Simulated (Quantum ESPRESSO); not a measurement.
**Magnetic state of TbMg from several starts**

Aim: find out which collinear order of TbMg costs least.

Calculated with Quantum ESPRESSO 7.5; PBE; plane waves with SSSP 1.3 efficiency PBE potentials, no spin-orbit coupling.

**1. Set-up**

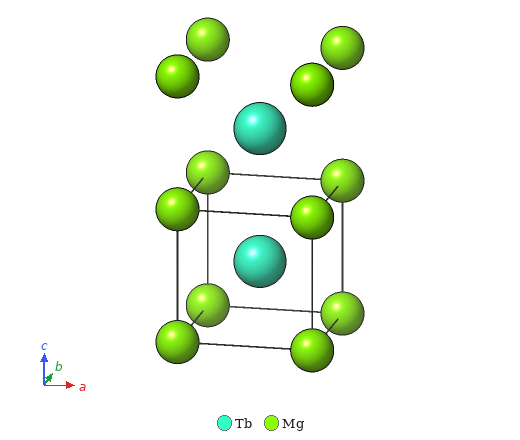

The cell as given, slightly off an axis (terbium teal, magnesium green). 1×1×2 cells are drawn. Some periodic images of atoms are drawn too.

The cell comes from the Crystallography Open Database.

**2. Run 1 (ferro +)**

The signs are those of the starting moments on the seeded atoms, the atoms that are given a moment.

Contents of pw.in:

```
&CONTROL
  calculation = 'scf'
  prefix = 'pwscf'
  outdir = './tmp'
  pseudo_dir = './pseudo'
  disk_io = 'nowf'
  tprnfor = .true.
  tstress = .true.
/
&SYSTEM
  ibrav = 0
  celldm(1) = 8
  nat = 2
  ntyp = 2
  ecutwfc = 50
  ecutrho = 400
  nbnd = 20
  occupations = 'smearing'
  smearing = 'fd'
  degauss = 0.00734986
  nspin = 2
  starting_magnetization(1) = 0.3158
  starting_magnetization(2) = 0
/
&ELECTRONS
  conv_thr = 4d-09
  electron_maxstep = 150
  mixing_beta = 0.3
/
ATOMIC_SPECIES
Tb    158.9254 Tb.paw.z_19.atompaw.wentzcovitch.v1.2.upf
Mg     24.3050 Mg.pbe-n-kjpaw_psl.0.3.0.UPF
CELL_PARAMETERS alat
   0.8924231623545    0.0000000000000    0.0000000000000
   0.0000000000000    0.8924231623545    0.0000000000000
   0.0000000000000    0.0000000000000    0.8924231623545
ATOMIC_POSITIONS crystal
Tb      0.5000000000    0.5000000000    0.5000000000
Mg      0.0000000000    0.0000000000    0.0000000000
K_POINTS automatic
8 8 8 0 0 0
```

Run with:

```bash
> OMP_NUM_THREADS=1 mpirun -n 2 pw.x -nk 2 -in pw.in > pw.out
```

What it wrote:

```text
Program PWSCF v.7.5 starts

     file Tb.paw.z_19.atompaw.wentzcovitch.v1.2.upf: wavefunction(s)  6S 0P 5D 0D 4F 0F renormalized
     file Mg.pbe-n-kjpaw_psl.0.3.0.UPF: wavefunction(s)  3S renormalized
     Message from routine setup:
     using ibrav=0 with symmetry is DISCOURAGED, use correct ibrav instead

     K-points division:     npool     =       2
     Subspace diagonalization in iterative solution of the eigenvalue problem:

     G-vector sticks info
     --------------------
     sticks:   dense  smooth     PW     G-vecs:    dense   smooth      PW
     Sum        1617     805    241                49173    17365    2945

     Using Slab Decomposition

     bravais-lattice index     =            0
     lattice parameter (alat)  =       8.0000  a.u.
     unit-cell volume          =     363.9003 (a.u.)^3
     number of atoms/cell      =            2
     number of atomic types    =            2
     number of electrons       =        21.00
     number of Kohn-Sham states=           20
     kinetic-energy cutoff     =      50.0000  Ry
     charge density cutoff     =     400.0000  Ry
     scf convergence threshold =      4.0E-09
     mixing beta               =       0.3000
     number of iterations used =            8  plain     mixing
     Exchange-correlation= SLA  PW   PBX  PBC
                           (   1   4   3   4   0   0   0)

     celldm(1)=   8.000000  celldm(2)=   0.000000  celldm(3)=   0.000000
     celldm(4)=   0.000000  celldm(5)=   0.000000  celldm(6)=   0.000000

     crystal axes: (cart. coord. in units of alat)
               a(1) = (   0.892423   0.000000   0.000000 )
               a(2) = (   0.000000   0.892423   0.000000 )
               a(3) = (   0.000000   0.000000   0.892423 )

     reciprocal axes: (cart. coord. in units 2 pi/alat)
               b(1) = (  1.120545  0.000000  0.000000 )
               b(2) = (  0.000000  1.120545  0.000000 )
               b(3) = (  0.000000  0.000000  1.120545 )

     PseudoPot. # 1 for Tb read from file:
     Tb.paw.z_19.atompaw.wentzcovitch.v1.2.upf
     Pseudo is Projector augmented-wave + core cor, Zval = 19.0
     Generated using ATOMPAW code
     Shape of augmentation charge: BESSEL
     Using radial grid of 1111 points,  8 beta functions with:
                l(1) =   0
                l(2) =   0
                l(3) =   1
                l(4) =   1
                l(5) =   2
                l(6) =   2
                l(7) =   3
                l(8) =   3
     Q(r) pseudized with 0 coefficients

     PseudoPot. # 2 for Mg read from file:
     Mg.pbe-n-kjpaw_psl.0.3.0.UPF
     Pseudo is Projector augmented-wave + core cor, Zval =  2.0
     Generated using "atomic" code by A. Dal Corso  v.5.0.99 svn rev. 10869
     Shape of augmentation charge: PSQ
     Using radial grid of 1129 points,  4 beta functions with:
                l(1) =   0
                l(2) =   0
                l(3) =   1
                l(4) =   1
     Q(r) pseudized with 0 coefficients

     atomic species   valence    mass     pseudopotential
     Tb               19.00   158.92540     Tb( 1.00)
     Mg                2.00    24.30500     Mg( 1.00)

     Starting magnetic structure
     atomic species   magnetization
     Tb              0.316
     Mg              0.000

     48 Sym. Ops., with inversion, found

   Cartesian axes

     site n.     atom                  positions (alat units)
         1        Tb     tau(   1) = (   0.4462116   0.4462116   0.4462116  )
         2        Mg     tau(   2) = (   0.0000000   0.0000000   0.0000000  )

     number of k points=    35  Fermi-Dirac smearing, width (Ry)=  0.0073
                       cart. coord. in units 2pi/alat
        k(    1) = (   0.0000000   0.0000000   0.0000000), wk =   0.0019531
        k(    2) = (   0.0000000   0.0000000   0.1400681), wk =   0.0117188
        k(    3) = (   0.0000000   0.0000000   0.2801362), wk =   0.0117188
        k(    4) = (   0.0000000   0.0000000   0.4202042), wk =   0.0117188
        k(    5) = (   0.0000000   0.0000000  -0.5602723), wk =   0.0058594
        [... 30 further k-points ...]

     Dense  grid:    49173 G-vectors     FFT dimensions: (  45,  45,  45)

     Smooth grid:    17365 G-vectors     FFT dimensions: (  36,  36,  36)

     Generating pointlists ...
     new r_m :   0.3188 (alat units)  2.5504 (a.u.) for type    1
     new r_m :   0.3188 (alat units)  2.5504 (a.u.) for type    2

     Initial potential from superposition of free atoms

     starting charge      20.9947, renormalised to      21.0000
     Starting wfcs are   36 randomized atomic wfcs
     Checking if some PAW data can be deallocated...

     Self-consistent Calculation

     iteration #  1     ecut=    50.00 Ry     beta= 0.30
     Davidson diagonalization with overlap
     ethr =  1.00E-02,  avg # of iterations =  3.8

     total energy              =    -760.13023139 Ry
     estimated scf accuracy    <       3.44748122 Ry

     total magnetization       =     3.51 Bohr mag/cell
     absolute magnetization    =     3.51 Bohr mag/cell

     iteration #  2     ecut=    50.00 Ry     beta= 0.30
     Davidson diagonalization with overlap
     ethr =  1.00E-02,  avg # of iterations =  3.6

     total energy              =    -760.28654139 Ry
     estimated scf accuracy    <      43.58414817 Ry

     total magnetization       =     0.49 Bohr mag/cell
     absolute magnetization    =     0.65 Bohr mag/cell

     iteration #  3     ecut=    50.00 Ry     beta= 0.30
     Davidson diagonalization with overlap
     ethr =  1.00E-02,  avg # of iterations =  2.4

     total energy              =    -762.33325247 Ry
     estimated scf accuracy    <       1.75132658 Ry

     total magnetization       =     7.35 Bohr mag/cell
     absolute magnetization    =     7.37 Bohr mag/cell

     [... further iterations left out ...]

     iteration # 24     ecut=    50.00 Ry     beta= 0.30
     Davidson diagonalization with overlap
     ethr =  6.96E-09,  avg # of iterations =  1.0

     total energy              =    -762.41925797 Ry
     estimated scf accuracy    <       0.00000320 Ry

     total magnetization       =     6.23 Bohr mag/cell
     absolute magnetization    =     6.23 Bohr mag/cell

     iteration # 25     ecut=    50.00 Ry     beta= 0.30
     Davidson diagonalization with overlap
     ethr =  6.96E-09,  avg # of iterations =  1.0

     total energy              =    -762.41925801 Ry
     estimated scf accuracy    <       0.00000015 Ry

     total magnetization       =     6.23 Bohr mag/cell
     absolute magnetization    =     6.24 Bohr mag/cell

     iteration # 26     ecut=    50.00 Ry     beta= 0.30
     Davidson diagonalization with overlap
     ethr =  7.01E-10,  avg # of iterations =  2.2

     total energy              =    -762.41925811 Ry
     estimated scf accuracy    <       0.00000005 Ry

     total magnetization       =     6.23 Bohr mag/cell
     absolute magnetization    =     6.24 Bohr mag/cell

     iteration # 27     ecut=    50.00 Ry     beta= 0.30
     Davidson diagonalization with overlap
     ethr =  2.40E-10,  avg # of iterations =  2.4

     Magnetic moment per site  (integrated on atomic sphere of radius R)
     atom   1 (R=0.319)  charge= 17.0488  magn=  5.9961
     atom   2 (R=0.319)  charge=  1.3002  magn=  0.0143

     End of self-consistent calculation

     [... lines left out ...]
     the Fermi energy is     8.9235 ev

!    total energy              =    -762.41925813 Ry
     total all-electron energy =     -1129.473467 Ry
     estimated scf accuracy    <          6.4E-10 Ry
     smearing contrib. (-TS)   =      -0.02387592 Ry
     internal energy E=F+TS    =    -762.39538221 Ry

     The total energy is F=E-TS. E is the sum of the following terms:
     one-electron contribution =    -172.23920097 Ry
     hartree contribution      =      95.88279148 Ry
     xc contribution           =     -27.39862503 Ry
     ewald contribution        =    -153.59315513 Ry
     one-center paw contrib.   =    -505.04719256 Ry

     total magnetization       =     6.23 Bohr mag/cell
     absolute magnetization    =     6.24 Bohr mag/cell

     convergence has been achieved in  27 iterations

     Forces acting on atoms (cartesian axes, Ry/au):

     atom    1 type  1   force =     0.00000000    0.00000000    0.00000000
     atom    2 type  2   force =     0.00000000    0.00000000    0.00000000

     Total force =     0.000000     Total SCF correction =     0.000000

     Computing stress (Cartesian axis) and pressure

          total   stress  (Ry/bohr**3)                   (kbar)     P=       13.31
   0.00009046   0.00000000   0.00000000           13.31        0.00        0.00
   0.00000000   0.00009046   0.00000000            0.00       13.31        0.00
   0.00000000   0.00000000   0.00009046            0.00        0.00       13.31

=------------------------------------------------------------------------------=
   JOB DONE.
=------------------------------------------------------------------------------=
```

Wall time 2.5 min (2 MPI ranks of Intel Xeon Platinum 8259CL at 2.50GHz (Skylake/Cascade Lake), shared host); peak memory 0.67 GiB; 5 min of CPU time.

Spin moment in the atom's sphere by atom:

```
atom  spin moment in the atom's sphere (μB)
 Tb1                                   6.00
 Mg2                                   0.01
```

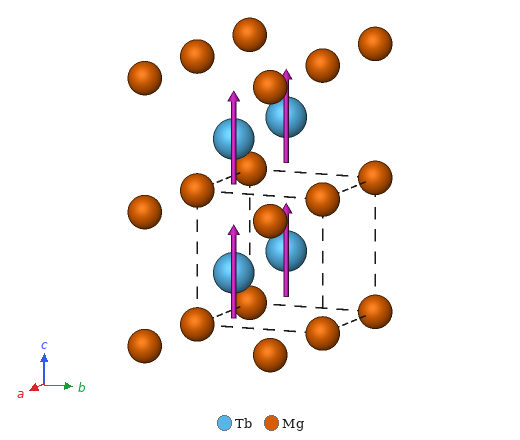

Spin moment in the atom's sphere as arrows, the longest 6.00 μB. Up and down stand for the sign. Arrows give size and sign along the axis of quantisation, drawn up and down the page. 2×1×2 cells are drawn. Some periodic images of atoms are drawn too.

Numbers from this step:

```yaml
smearing_term_ts: 0.3248 eV
pressure: 1.331 GPa
magnetization: 6.232 μB
absolute_magnetization: 6.237 μB
final_state: ferromagnetic
```

**3. Run 2 (antiferro q=(1/2,1/2,1/2) +−)**

The cell is doubled to 4 atoms to hold this order. The wavevector q is in fractions of the reciprocal vectors of the crystal's primitive cell, as the cells of these inputs are built from it; moments change sign between cells as cos(2π q·R).

Contents of pw.in:

```
&CONTROL
  calculation = 'scf'
  prefix = 'pwscf'
  outdir = './tmp'
  pseudo_dir = './pseudo'
  disk_io = 'nowf'
  tprnfor = .true.
  tstress = .true.
/
&SYSTEM
  ibrav = 0
  celldm(1) = 8
  nat = 4
  ntyp = 3
  ecutwfc = 50
  ecutrho = 400
  nbnd = 30
  occupations = 'smearing'
  smearing = 'fd'
  degauss = 0.00734986
  nspin = 2
  starting_magnetization(1) = 0.3158
  starting_magnetization(2) = -0.3158
  starting_magnetization(3) = 0
/
&ELECTRONS
  conv_thr = 8d-09
  electron_maxstep = 150
  mixing_beta = 0.3
/
ATOMIC_SPECIES
Tb1   158.9254 Tb.paw.z_19.atompaw.wentzcovitch.v1.2.upf
Tb2   158.9254 Tb.paw.z_19.atompaw.wentzcovitch.v1.2.upf
Mg     24.3050 Mg.pbe-n-kjpaw_psl.0.3.0.UPF
CELL_PARAMETERS alat
   1.7848463247090    0.0000000000000    0.0000000000000
   0.8924231623545    0.8924231623545    0.0000000000000
   0.8924231623545    0.0000000000000    0.8924231623545
ATOMIC_POSITIONS crystal
Tb1     0.7500000000    0.5000000000    0.5000000000
Tb2     0.2500000000    0.5000000000    0.5000000000
Mg      0.0000000000    0.0000000000    0.0000000000
Mg      0.5000000000    0.0000000000    0.0000000000
K_POINTS automatic
4 8 8 0 0 0
```

What it wrote:

```text
     [... lines left out ...]
Program PWSCF v.7.5 starts
     [... lines left out ...]
     number of atoms/cell      =            4
     [... lines left out ...]
     number of electrons       =        42.00
     number of Kohn-Sham states=           30
     kinetic-energy cutoff     =      50.0000  Ry
     charge density cutoff     =     400.0000  Ry
     scf convergence threshold =      8.0E-09
     [... lines left out ...]
     48 Sym. Ops., with inversion, found (24 have fractional translation)
     [... lines left out ...]
     number of k points=    19  Fermi-Dirac smearing, width (Ry)=  0.0073
     [... lines left out ...]
     iteration # 47     ecut=    50.00 Ry     beta= 0.30
     [... lines left out ...]
[key lines of the parts left out:]
total energy              =   -1524.63785301 Ry
total magnetization       =    -9.38 Bohr mag/cell
```

Run time: 13 min. Hardware: 2 MPI ranks; peak memory 1.3 GiB.

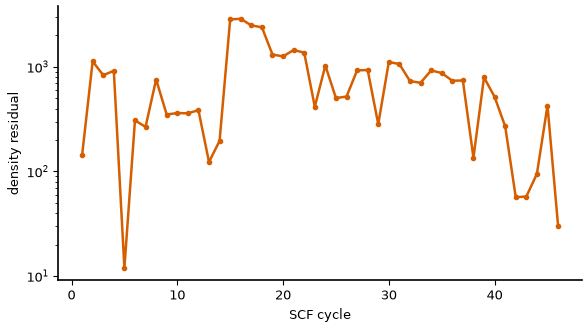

Residual by cycle in this run.

The run was cut off at its time limit.

After 46 cycles the residual stands at 30.

**4. Start 3: antiferro q=(0,1/2,1/2) +−**

The cell is doubled to 4 atoms to hold this order.

Edit pw.in of step 3 so:

```diff
@@ -35,11 +35,11 @@
 CELL_PARAMETERS alat
-   1.7848463247090    0.0000000000000    0.0000000000000
-   0.8924231623545    0.8924231623545    0.0000000000000
-   0.8924231623545    0.0000000000000    0.8924231623545
+   0.8924231623545    0.0000000000000    0.0000000000000
+   0.0000000000000    1.7848463247090    0.0000000000000
+   0.0000000000000    0.8924231623545    0.8924231623545
 ATOMIC_POSITIONS crystal
-Tb1     0.7500000000    0.5000000000    0.5000000000
-Tb2     0.2500000000    0.5000000000    0.5000000000
+Tb1     0.5000000000    0.0000000000    0.5000000000
+Tb2     0.5000000000    0.5000000000    0.5000000000
 Mg      0.0000000000    0.0000000000    0.0000000000
-Mg      0.5000000000    0.0000000000    0.0000000000
+Mg      0.0000000000    0.5000000000    0.0000000000
 K_POINTS automatic
-4 8 8 0 0 0
+8 4 8 0 0 0
```

What it wrote:

```text
     [... lines left out ...]
Program PWSCF v.7.5 starts
     [... lines left out ...]
     number of atoms/cell      =            4
     [... lines left out ...]
     number of electrons       =        42.00
     number of Kohn-Sham states=           30
     kinetic-energy cutoff     =      50.0000  Ry
     charge density cutoff     =     400.0000  Ry
     scf convergence threshold =      8.0E-09
     [... lines left out ...]
     16 Sym. Ops., with inversion, found ( 8 have fractional translation)
     [... lines left out ...]
     number of k points=    45  Fermi-Dirac smearing, width (Ry)=  0.0073
     [... lines left out ...]
     iteration # 41     ecut=    50.00 Ry     beta= 0.30
     [... lines left out ...]
[key lines of the parts left out:]
total energy              =   -1524.54890531 Ry
total magnetization       =    -5.87 Bohr mag/cell
```

The job ended after 14 min (2 MPI ranks; peak memory 1.3 GiB).

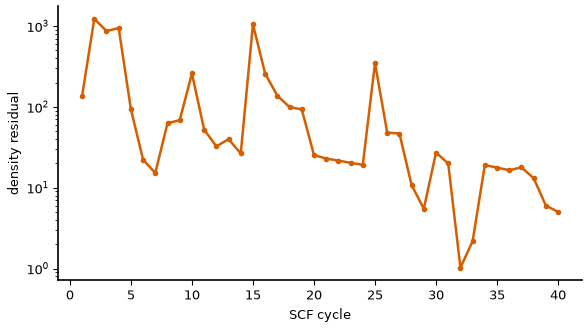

Residual by cycle in this run.

The run was cut off at its time limit.

After 40 cycles the residual stands at 5.0.

**5. Run 4, typed as antiferro q=(0,0,1/2) +−**

This order needs a doubled cell of 4 atoms.

Edit pw.in of step 4 so:

```diff
@@ -36,10 +36,10 @@
    0.8924231623545    0.0000000000000    0.0000000000000
-   0.0000000000000    1.7848463247090    0.0000000000000
-   0.0000000000000    0.8924231623545    0.8924231623545
+   0.0000000000000    0.8924231623545    0.0000000000000
+   0.0000000000000    0.0000000000000    1.7848463247090
 ATOMIC_POSITIONS crystal
-Tb1     0.5000000000    0.0000000000    0.5000000000
-Tb2     0.5000000000    0.5000000000    0.5000000000
+Tb1     0.5000000000    0.5000000000    0.2500000000
+Tb2     0.5000000000    0.5000000000    0.7500000000
 Mg      0.0000000000    0.0000000000    0.0000000000
-Mg      0.0000000000    0.5000000000    0.0000000000
+Mg      0.0000000000    0.0000000000    0.5000000000
 K_POINTS automatic
-8 4 8 0 0 0
+8 8 4 0 0 0
```

What it wrote:

```text
     [... lines left out ...]
Program PWSCF v.7.5 starts
     [... lines left out ...]
     number of atoms/cell      =            4
     [... lines left out ...]
     number of electrons       =        42.00
     number of Kohn-Sham states=           30
     kinetic-energy cutoff     =      50.0000  Ry
     charge density cutoff     =     400.0000  Ry
     scf convergence threshold =      8.0E-09
     [... lines left out ...]
     16 Sym. Ops., with inversion, found ( 8 have fractional translation)
     [... lines left out ...]
     number of k points=    45  Fermi-Dirac smearing, width (Ry)=  0.0073
     [... lines left out ...]
     iteration # 54     ecut=    50.00 Ry     beta= 0.30
     [... lines left out ...]
[key lines of the parts left out:]
total energy              =   -1524.84320205 Ry
total magnetization       =    -0.04 Bohr mag/cell
```

Wall time 17 min (2 MPI ranks); peak memory 1.3 GiB.

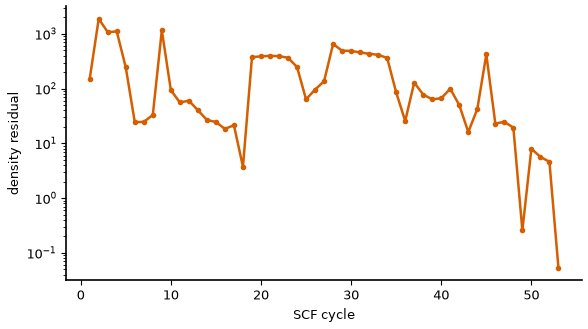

Residual by cycle in this run.

The run was cut off at its time limit.

After 53 cycles the residual stands at 0.054.

**6. Start 5: no spin polarisation**

Contents of pw.in:

```
&CONTROL
  calculation = 'scf'
  prefix = 'pwscf'
  outdir = './tmp'
  pseudo_dir = './pseudo'
  disk_io = 'nowf'
  tprnfor = .true.
  tstress = .true.
/
&SYSTEM
  ibrav = 0
  celldm(1) = 8
  nat = 2
  ntyp = 2
  ecutwfc = 50
  ecutrho = 400
  nbnd = 17
  occupations = 'smearing'
  smearing = 'fd'
  degauss = 0.00734986
/
&ELECTRONS
  conv_thr = 4d-09
  electron_maxstep = 150
  mixing_beta = 0.3
/
ATOMIC_SPECIES
Tb    158.9254 Tb.paw.z_19.atompaw.wentzcovitch.v1.2.upf
Mg     24.3050 Mg.pbe-n-kjpaw_psl.0.3.0.UPF
CELL_PARAMETERS alat
   0.8924231623545    0.0000000000000    0.0000000000000
   0.0000000000000    0.8924231623545    0.0000000000000
   0.0000000000000    0.0000000000000    0.8924231623545
ATOMIC_POSITIONS crystal
Tb      0.5000000000    0.5000000000    0.5000000000
Mg      0.0000000000    0.0000000000    0.0000000000
K_POINTS automatic
8 8 8 0 0 0
```

What it wrote:

```text
     [... lines left out ...]
Program PWSCF v.7.5 starts
     [... lines left out ...]
     number of atoms/cell      =            2
     [... lines left out ...]
     number of electrons       =        21.00
     number of Kohn-Sham states=           17
     kinetic-energy cutoff     =      50.0000  Ry
     charge density cutoff     =     400.0000  Ry
     scf convergence threshold =      4.0E-09
     [... lines left out ...]
     48 Sym. Ops., with inversion, found
     [... lines left out ...]
     number of k points=    35  Fermi-Dirac smearing, width (Ry)=  0.0073
     [... lines left out ...]
     iteration # 31     ecut=    50.00 Ry     beta= 0.30
     [... lines left out ...]
     the Fermi energy is     8.8160 ev
!    total energy              =    -762.05159799 Ry
     [... lines left out ...]
     estimated scf accuracy    <          1.1E-09 Ry
     smearing contrib. (-TS)   =      -0.06134361 Ry
     [... lines left out ...]
     convergence has been achieved in  31 iterations
     [... lines left out ...]
     Total force =     0.000000     Total SCF correction =     0.000000
     [... lines left out ...]
          total   stress  (Ry/bohr**3)                   (kbar)     P=       22.38
     [... lines left out ...]
```

The job ended after 97 s (2 MPI ranks; peak memory 0.62 GiB; 3.2 min of CPU time).

Read from the output:

```
smearing term TS : 0.8346 eV
pressure         : 2.238 GPa
final state      : non-magnetic (no spin polarisation)
```

[end of part 1 of 2]

[Logs and program files are shortened in this print: banners, set-up blocks, solver, clock and traceback lines can be left out without a mark of their own.]

[Logs are printed without paths, hosts, clocks, repeated set-up lines and the standing remarks that a program may print on its own settings, such as how far it seeks lower states.]

[Hosts, paths, dates, database ids (printed as entryN), source tags and the programs' standing remarks are cut or masked in the printed files.]

[Where a cell is said to come from a database of computed structures, the database is the Materials Project.]
